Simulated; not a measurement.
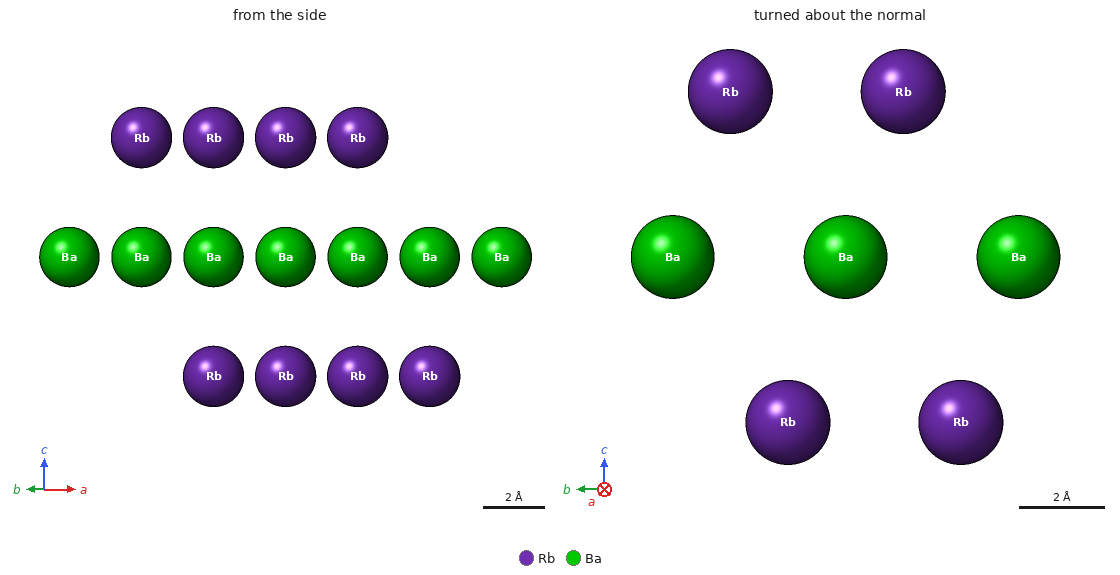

A spheres-only picture of a periodic slab, seen from the side and turned about the normal. The surface normal points up in side views; the vacuum is left out. 2×2 cells are drawn in the plane, with atoms at the edges repeated.

The cell holds 2 Rb, 1 Ba.

Question: What do the upper and lower surfaces expose?

Answer: The top face ends in Rb, the bottom face in Rb. The two faces are alike.

Question: How far does the slab extend along the normal?

Answer: About 8 Å from the lowest to the highest atom.

Question: Count the planes and say what each contains, starting at the top.

Answer: Three planes: Rb / Ba / Rb.

The initial geometry was a structure type filled with these elements by a generator (whether the compound takes this form wasn't checked). The geometry is the end of a relaxation with DFT PBE, scalar-relativistic, plane waves, PAW.

Time and hardware: the PBE cell relaxation behind this (3 atoms in its input) took 5 min (wall time) on one thread of Intel Xeon at 2.5 GHz (Skylake/Cascade Lake), with a peak memory of 0.86 GiB. The host was shared with other jobs. The program was a development build.
